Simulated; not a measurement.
# C3H4BClO3: a spread of methods and bases, part 2 of 2

Gaussian basis; the settings change from run to run. Earlier steps stand in the parts before.

## 7. HF/def2-mTZVPP

Set apart from the defaults: atoms shaken by 0.15 Å, the search for lower states set to light.

The input, in.yaml:

```yaml
crystal:
  periodic: [false, false, false]
  atoms:
    - {symbol: O, position_ang: [-1.097915, 0.327292, 1.820909]}
    - {symbol: B, position_ang: [-0.281195, 0.183852, 1.204289]}
    - {symbol: Cl, position_ang: [1.528661, 0.334560, 2.117620]}
    - {symbol: O, position_ang: [-0.140692, 1.428951, 0.020901]}
    - {symbol: C, position_ang: [-0.070870, 0.798516, -1.236448]}
    - {symbol: C, position_ang: [0.359613, -0.220620, -1.438908]}
    - {symbol: C, position_ang: [0.389063, -1.465394, -0.624488]}
    - {symbol: O, position_ang: [-0.269297, -0.830416, 0.301723]}
    - {symbol: H, position_ang: [-1.018516, 0.482604, 2.862230]}
    - {symbol: H, position_ang: [0.076424, 1.811782, -2.196267]}
    - {symbol: H, position_ang: [0.671099, -0.576642, -2.621280]}
    - {symbol: H, position_ang: [0.094802, -2.292711, -0.866038]}
basis:
  gaussian: {orbitals: def2-mTZVPP}
hamiltonian: {xc: {name: HF}}
scf: {lower_state_search: light}
```

Started as:

```console
$ dft run in.yaml --threads 4 --pin off --events-out ev --progress --plain --max-ram 11315MiB
```

The log of the run:

```text
Functional definition: HF
  name "HF"
  cite "Fock, Z. Phys. 61, 126 (1930) doi:10.1007/BF01340294"
  parent pbe
  exchange = exact_x
  correlation = 0
2140 factors; their error is unknown
mean field evaluation 1: about -22425.1013 eV, gradient 6.4e1 eV
mean field evaluation 2: about -22428.9465 eV, gradient 4.9e1 eV
mean field evaluation 4: about -22433.3981 eV, gradient 3.4e0 eV
mean field evaluation 8: about -22433.4384 eV, gradient 2.6e-1 eV
mean field evaluation 16: about -22425.4817 eV, gradient 6.4e1 eV
mean field -22433.80189292 eV, -824.4270133879 hartree, gradient 5.1e-5 eV, S^2 0.000000; 0 other end points of the search recorded, 0 dependent functions left out
reference -22433.80189292 eV, -824.4270133879 hartree; 34, 34 occupied and 161, 161 virtual orbitals, 2140 factors
Total energy: -22433.80189292 eV, -824.4270133879 hartree
```

Wall time 1.6 s (4 threads of Arm Neoverse V2, shared host); peak memory 0.51 GiB.

## 8. PBE/6-31G

Options: high accuracy.

The input, in.yaml:

```yaml
crystal:
  periodic: [false, false, false]
  atoms:
    - {symbol: O, position_ang: [-1.223928, 0.382912, 2.064280]}
    - {symbol: B, position_ang: [-0.162728, 0.237747, 1.189599]}
    - {symbol: Cl, position_ang: [1.527023, 0.440066, 1.927391]}
    - {symbol: O, position_ang: [-0.277781, 1.254247, 0.064668]}
    - {symbol: C, position_ang: [0.041973, 0.972377, -1.132261]}
    - {symbol: C, position_ang: [0.339760, -0.306365, -1.566773]}
    - {symbol: C, position_ang: [0.115504, -1.330670, -0.664769]}
    - {symbol: O, position_ang: [-0.200663, -1.142938, 0.551253]}
    - {symbol: H, position_ang: [-0.939696, 0.560234, 2.960438]}
    - {symbol: H, position_ang: [0.024756, 1.814249, -1.824601]}
    - {symbol: H, position_ang: [0.596699, -0.506816, -2.594967]}
    - {symbol: H, position_ang: [0.159101, -2.375064, -0.974249]}
basis:
  gaussian: {orbitals: 6-31G}
hamiltonian: {xc: {name: PBE}}
accuracy: high
output: {forces: true}
```

Launched as before.

The log of the run, cut to the lines that bear on the results:

```text
Functional definition: PBE
  name "PBE"
  cite "Perdew, Burke & Ernzerhof, Phys. Rev. Lett. 77, 3865 (1996) doi:10.1103/PhysRevLett.77.3865"
  parent pbe
[...]
2113 factors; integrals over basis functions are off by at most 4.0e-9 eV
[...]
mean field -22498.80063693 eV, -826.8156731724 hartree, gradient 4.1e-8 eV, S^2 0.000000; 0 other end points of the search recorded, 0 dependent functions left out
[...]
reference -22498.80063971 eV, -826.8156732746 hartree; 34, 34 occupied and 50, 50 virtual orbitals, 2113 factors
Total energy: -22498.80063971 eV, -826.8156732746 hartree
Atom 0 at    -1.223928     0.382912     2.064280 Å, force    -0.789597    -0.083552    -0.348336 eV/Å
Atom 1 at    -0.162728     0.237747     1.189599 Å, force    -0.369571     0.069732     0.381507 eV/Å
Atom 2 at     1.527023     0.440066     1.927391 Å, force     1.040806     0.116502     0.416130 eV/Å
Atom 3 at    -0.277781     1.254247     0.064668 Å, force    -0.635713     1.032360     1.950073 eV/Å
Atom 4 at     0.041973     0.972377    -1.132261 Å, force     0.513957     0.327895    -2.583045 eV/Å
Atom 5 at     0.339760    -0.306365    -1.566773 Å, force     0.153368    -0.095525    -0.484540 eV/Å
Atom 6 at     0.115504    -1.330670    -0.664769 Å, force     0.571851    -1.275529    -2.261456 eV/Å
Atom 7 at    -0.200663    -1.142938     0.551253 Å, force    -0.596927    -0.225857     2.211432 eV/Å
Atom 8 at    -0.939696     0.560234     2.960438 Å, force     0.001243     0.240583     1.262273 eV/Å
Atom 9 at     0.024756     1.814249    -1.824601 Å, force     0.001870     0.174631    -0.166584 eV/Å
Atom 10 at     0.596699    -0.506816    -2.594967 Å, force     0.096270    -0.056109    -0.291218 eV/Å
Atom 11 at     0.159101    -2.375064    -0.974249 Å, force     0.012443    -0.225130    -0.086236 eV/Å
Dipole moment:     0.004992    -0.192217    -0.921025 e Å
```

Run time: 4.2 s. Hardware: 4 threads of Arm Neoverse V2, shared host; peak memory 0.26 GiB.

Largest force 2.659 eV/Å, dipole 4.52 D.

## 9. HSE06/cc-pVDZ

Set apart from the defaults: density fitting with def2-universal-jkfit, finite nuclei, D4 dispersion.

Edit in.yaml of step 8 so:

```diff
@@ -16,5 +16,3 @@
 basis:
-  gaussian: {orbitals: 6-31G}
-hamiltonian: {xc: {name: PBE}}
-accuracy: high
-output: {forces: true}
+  gaussian: {orbitals: cc-pVDZ, fitting: {mean_field: def2-universal-jkfit}, nuclear_model: gaussian}
+hamiltonian: {xc: {name: HSE06}, dispersion: d4}
```

Same command.

The log of the run, cut to the lines that bear on the results:

```text
Functional definition: HSE06
  name "HSE06"
  cite "Heyd, Scuseria & Ernzerhof, J. Chem. Phys. 118, 8207 (2003) doi:10.1063/1.1564060"
  cite "Krukau, Vydrov, Izmaylov & Scuseria, J. Chem. Phys. 125, 224106 (2006) doi:10.1063/1.2404663"
  cite "Heyd & Scuseria, J. Chem. Phys. 120, 7274 (2004) doi:10.1063/1.1668634"
  cite "Ernzerhof & Perdew, J. Chem. Phys. 109, 3313 (1998) doi:10.1063/1.476928"
  cite "Perdew, Burke & Ernzerhof, Phys. Rev. Lett. 77, 3865 (1996) doi:10.1103/PhysRevLett.77.3865"
  parent pbe
[...]
  # The whole range is PBE's own exchange, as in plane waves. The composition of these papers is wPBEh.
[...]
731 factors; integrals over basis functions are off by at most 2.2e-1 eV
731 factors; integrals over basis functions are off by at most 1.8e-7 eV
[...]
mean field -22504.59090387 eV, -827.0284615576 hartree, gradient 4.5e-5 eV, S^2 0.000000; 0 other end points of the search recorded, 0 dependent functions left out
reference -22504.59094042 eV, -827.0284629007 hartree; 34, 34 occupied and 102, 102 virtual orbitals, 731 factors
Total energy: -22504.86568861 eV, -827.0385597104 hartree
```

It took 2.1 s on 4 threads of Arm Neoverse V2, shared host; peak memory 0.4 GiB.

## 10. r2SCAN0/STO-3G

Set apart from the defaults: charge +1, multiplicity 2.

Edit in.yaml of step 9 so:

```diff
@@ -16,3 +16,6 @@
 basis:
-  gaussian: {orbitals: cc-pVDZ, fitting: {mean_field: def2-universal-jkfit}, nuclear_model: gaussian}
-hamiltonian: {xc: {name: HSE06}, dispersion: d4}
+  gaussian: {orbitals: STO-3G}
+total_charge: 1
+magnetization: {spin_polarized: true, initial_magnetization: 1}
+hamiltonian: {xc: {name: r2SCAN0}}
+output: {forces: true}
```

Launched as before.

The log of the run, cut to the lines that bear on the results:

```text
Functional definition: r2SCAN0
  name "r2SCAN0"
  cite "Bursch, Neugebauer, Ehlert & Grimme, J. Chem. Phys. 156, 134105 (2022) doi:10.1063/5.0086040"
  cite "Furness, Kaplan, Ning, Perdew & Sun, J. Phys. Chem. Lett. 11, 8208 (2020) doi:10.1021/acs.jpclett.0c02405"
  cite "Furness, Kaplan, Ning, Perdew & Sun, J. Phys. Chem. Lett. 11, 9248 (2020) doi:10.1021/acs.jpclett.0c03077"
  parent r2scan
[...]
666 factors; integrals over basis functions are off by at most 4.3e-5 eV
[...]
mean field -22238.79203631 eV, -817.2605333397 hartree, gradient 4.4e-7 eV, S^2 0.797411; 6 other end points of the search recorded, 0 dependent functions left out
[...]
reference -22238.79204159 eV, -817.2605335337 hartree; 34, 33 occupied and 14, 15 virtual orbitals, 666 factors
Total energy: -22238.79204159 eV, -817.2605335337 hartree
[...]
Atom 2 at     1.527023     0.440066     1.927391 Å, force     0.111598    -0.228255    -0.007367 eV/Å
Atom 3 at    -0.277781     1.254247     0.064668 Å, force    -0.949172     0.965532     2.738849 eV/Å
Atom 4 at     0.041973     0.972377    -1.132261 Å, force     0.332683     1.486037    -2.017963 eV/Å
Atom 5 at     0.339760    -0.306365    -1.566773 Å, force     0.463837    -0.544612    -1.504772 eV/Å
Atom 6 at     0.115504    -1.330670    -0.664769 Å, force     0.382584    -1.986624    -1.741385 eV/Å
Atom 7 at    -0.200663    -1.142938     0.551253 Å, force    -0.388428     0.401332     3.687381 eV/Å
Atom 8 at    -0.939696     0.560234     2.960438 Å, force     0.826539     0.565368     2.904588 eV/Å
Atom 9 at     0.024756     1.814249    -1.824601 Å, force     0.127457     0.693589    -0.638057 eV/Å
Atom 10 at     0.596699    -0.506816    -2.594967 Å, force     0.254445    -0.119106    -0.652724 eV/Å
Atom 11 at     0.159101    -2.375064    -0.974249 Å, force     0.012141    -0.847793    -0.381132 eV/Å
Dipole moment:    -0.372862    -0.193884    -1.025583 e Å
```

It took 11 s on 4 threads of Arm Neoverse V2, shared host; peak memory 0.26 GiB.

Largest force 3.729 eV/Å, ⟨S²⟩ 0.797.

## 11. All runs side by side

```
            level  charge  multiplicity  geometry  functions  energy (eV)     time
r2SCANh/def2-SVPD       1             2    shaken        208   -22492.494  7.7 min
 PBE0-DH/def2-SVP       0             1    shaken        136   -22487.987     12 s
  PBE0/def2-TZVPD       0             1   relaxed        350   -22509.123     67 s
  r2SCANh/cc-pVDZ       0             1   relaxed        136   -22514.006    4.8 s
     PBEsol/6-31G      -1             2    shaken         84   -22432.438    2.6 s
   HF/def2-mTZVPP       0             1    shaken        195   -22433.802    1.6 s
        PBE/6-31G       0             1   relaxed         84   -22498.801    4.2 s
    HSE06/cc-pVDZ       0             1   relaxed        136   -22504.866    2.1 s
   r2SCAN0/STO-3G       1             2   relaxed         48   -22238.792     11 s
```

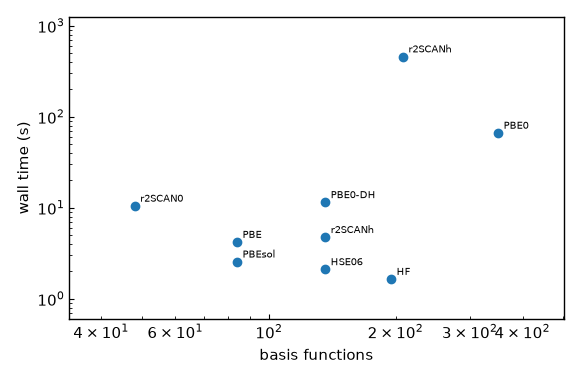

Wall time against the number of basis functions (shared host).

## 12. Summary of results

What follows sums up all 2 parts.

| quantity | value |
| --- | --- |
| runs | 9 |
| quickest | HF/def2-mTZVPP, 1.6 s |
| slowest | r2SCANh/def2-SVPD, 7.7 min |
| spread of total energies, same state and geometry | 15.2 eV |
| dipole, same state and geometry | 4.45 to 4.68 D |

In words: r2SCANh/def2-SVPD took 278 times as long as HF/def2-mTZVPP. The jobs differ in tasks and options as well as level. The totals spread over 15 eV; they can't be compared across methods or bases. At the PBE0-D4/def2-TZVP geometry and in the same state, the sound runs without point charges leave forces up to 2.66 eV/Å (PBE/6-31G). At that geometry and state the dipole changes by 5 % between the lowest and highest value.
